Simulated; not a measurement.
# AlH (singlet): correlated methods under varied settings at distance Al1–H2 = 2.704 Å

Aim: run AlH (singlet) at one geometry under a spread of methods and options, and see what each costs and gives.

Method: the settings change from run to run; program: unnamed code, Gaussian basis.

17 further runs of the same task are left out: 10 that didn't finish, 7 set aside as unsound or not needed.

### 1 What is computed

The geometry derives from a PBE0/def2-TZVP stationary point (not a proven minimum). One bond is set to the value named and the two fragments are kept rigid.

2 atoms, charge 0, spin multiplicity 1.

Atoms are counted from 1 here; the program's logs count them from 0.

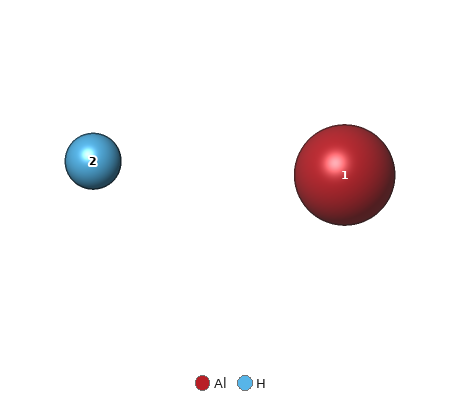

The geometry (aluminium red, hydrogen blue); atoms are numbered from 1 in the order of the file.

### 2 CASSCF(4,7)/def2-SVPD

The input, in.yaml:

```yaml
crystal:
  periodic: [false, false, false]
  atoms:
    - {symbol: Al, position_ang: [0.000000, 0.000000, 0.000000]}
    - {symbol: H, position_ang: [0.000000, 0.000000, 2.704000]}
basis:
  gaussian: {orbitals: def2-SVPD}
correlation: {active_space: {window: {electrons: 4, orbitals: 7}, states: [{multiplicity: 1, weights: [0.5, 1, 1]}, {multiplicity: 3, weights: [1]}]}}
scf: {lower_state_search: off}
output: {forces: true}
```

Launch:

```sh
dft run in.yaml --threads 1 --pin off --events-out ev --progress --plain --max-ram 2393MiB
```

Output:

```text
Functional definition: HF
  name "HF"
  cite "Fock, Z. Phys. 61, 126 (1930) doi:10.1007/BF01340294"
  parent pbe
  exchange = exact_x
  correlation = 0
these checks for a lower state are left out or cut short: stability, starts, cluster_reference, orbital_swaps, neighbouring_geometries, increment
469 factors; integrals over basis functions are off by at most 2.3e-7 eV
mean field evaluation 1: about -6592.2578 eV, gradient 1.0e1 eV
mean field evaluation 2: about -6592.2579 eV, gradient 1.0e1 eV
mean field evaluation 4: about -6593.3193 eV, gradient 7.2e-1 eV
mean field evaluation 8: about -6593.3257 eV, gradient 1.3e-4 eV
mean field -6593.32572890 eV, -242.3002514202 hartree, gradient 1.1e-6 eV, S^2 0.000000; 0 other end points of the search recorded, 0 dependent functions left out
reference -6593.32572890 eV, -242.3002514202 hartree; 7, 7 occupied and 25, 25 virtual orbitals, 469 factors
state -6594.60743519 eV, -242.3473532579 hartree
state -6593.76599301 eV, -242.3164308279 hartree
state -6593.65944048 eV, -242.3125150946 hartree
state -6593.89619445 eV, -242.3212156425 hartree
the calculation of the forces begins
Total energy: -6593.89295586 eV, -242.3210966269 hartree
Atom 0 at     0.000000     0.000000     0.000000 Å, force     0.000000     0.000000     0.129418 eV/Å
Atom 1 at     0.000000     0.000000     2.704000 Å, force    -0.000000    -0.000000    -0.129418 eV/Å
Dipole moment:     0.000000    -0.000000    -0.040645 e Å
Checks for a lower state left out: stability, starts, cluster_reference, orbital_swaps, neighbouring_geometries, increment
```

It took 0.45 s on 1 thread of Arm Neoverse V2, shared host.

From the report: 441 determinants; active occupations (of the averaged states) 1.90, 1.08, 0.59, 0.32, 0.10, 0.01, 0.01.

### 3 CCSDTQ/cc-pVDZ

The input, in.yaml:

```yaml
crystal:
  periodic: [false, false, false]
  atoms:
    - {symbol: Al, position_ang: [0.000000, 0.000000, 0.000000]}
    - {symbol: H, position_ang: [0.000000, 0.000000, 2.704000]}
basis:
  gaussian: {orbitals: cc-pVDZ}
magnetization: {spin_polarized: false}
hamiltonian: {xc: {name: PBE0}}
correlation: {method: ccsdtq, electrons: valence}
scf: {lower_state_search: full}
```

The command is unchanged.

Output, shortened:

```text
Functional definition: PBE0
  name "PBE0"
  cite "Adamo & Barone, J. Chem. Phys. 110, 6158 (1999) doi:10.1063/1.478522"
  cite "Perdew, Burke & Ernzerhof, Phys. Rev. Lett. 77, 3865 (1996) doi:10.1103/PhysRevLett.77.3865"
  parent pbe
[...]
393 factors; integrals over basis functions are off by at most 2.4e-7 eV
[...]
mean field -6606.68013759 eV, -242.7910168877 hartree, gradient 1.1e-6 eV, S^2 0.000000; 0 other end points of the search recorded, 0 dependent functions left out
5 core orbitals not correlated: weight in the atoms' cores, before any rotation towards them, 1.000 or more for the frozen orbitals, at most 0.000 for the correlated occupied ones
reference -6595.41128728 eV, -242.3768942773 hartree; 2, 2 occupied and 16, 16 virtual orbitals, 393 factors
second order -1.59380334 eV of doubles, -0.08733062 eV of singles
cycle   1  -2.03750688 eV  change   -3.6e-1 eV  update   8.6e-2
[...]
cycle  15  -2.42453735 eV  change   -1.9e-7 eV  update   1.1e-7
Total energy: -6597.83582463 eV, -242.4659943815 hartree
```

Run time: 0.75 s. Hardware: 1 thread of Arm Neoverse V2, shared host.

From the report: correlation -2.4245 eV; T1 0.014; largest double amplitude 0.25. The orbitals are Kohn-Sham ones, so correlation energy and T1 don't compare with those on Hartree-Fock orbitals.

### 4 CCSDTQ on UHF/STO-3G

The input, in.yaml:

```yaml
crystal:
  periodic: [false, false, false]
  atoms:
    - {symbol: Al, position_ang: [0.000000, 0.000000, 0.000000]}
    - {symbol: H, position_ang: [0.000000, 0.000000, 2.704000]}
basis:
  gaussian: {orbitals: STO-3G}
magnetization: {spin_polarized: true, initial_magnetization: 0}
correlation: {method: ccsdtq, electrons: all}
scf: {lower_state_search: off}
```

The command is unchanged.

Output, shortened:

```text
Functional definition: HF
  name "HF"
  cite "Fock, Z. Phys. 61, 126 (1930) doi:10.1007/BF01340294"
  parent pbe
[...]
142 factors; integrals over basis functions are off by at most 2.8e-8 eV
[...]
mean field -6512.46547513 eV, -239.3286919034 hartree, gradient 2.4e-6 eV, S^2 0.000000; 0 other end points of the search recorded, 0 dependent functions left out
reference -6512.46547513 eV, -239.3286919034 hartree; 7, 7 occupied and 3, 3 virtual orbitals, 142 factors
second order -1.39683941 eV of doubles, -0.00000000 eV of singles
cycle   1  -1.63365128 eV  change   -3.6e-1 eV  update   1.2e-1
[...]
cycle  12  -2.23105641 eV  change    1.0e-6 eV  update   7.7e-7
WARN: these amplitudes may be one of several solutions (largest doubles amplitude 0.36, level shift 1.32 eV)
Total energy: -6514.69653154 eV, -239.4106817142 hartree
Checks for a lower state left out: stability, starts, cluster_reference, orbital_swaps, neighbouring_geometries, increment
```

Wall time 32 s (1 thread of Arm Neoverse V2, shared host); peak memory 0.46 GiB.

From the report: ⟨S²⟩ of the determinant 0.000 (pure singlet: 0.00); correlation -2.2311 eV; T1 0.045; largest double amplitude 0.36. The report flags that the cluster equations may have other roots.

### 5 All runs side by side

 † marks a result that the program doubts.

```
                                         level  correlated  functions  energy (eV)    time
CASSCF(4,7)/def2-SVPD (mean of several states)                     32   -6593.8930  0.45 s
             CCSDTQ/cc-pVDZ (on PBE0 orbitals)     valence         23   -6597.8358  0.75 s
                        CCSDTQ on UHF/STO-3G †         all         10   -6514.6965    32 s
```

### 6 What came out

```
quantity                                                   value
    runs                                                       3
quickest  CASSCF(4,7)/def2-SVPD (mean of several states), 0.45 s
 slowest                            CCSDTQ on UHF/STO-3G †, 32 s
```

Total energies in different bases, with other cores or another treatment of relativity can't be set against each other. CCSDTQ on UHF/STO-3G † took 70 times as long as CASSCF(4,7)/def2-SVPD (mean of several states); the jobs differ in more than the method.
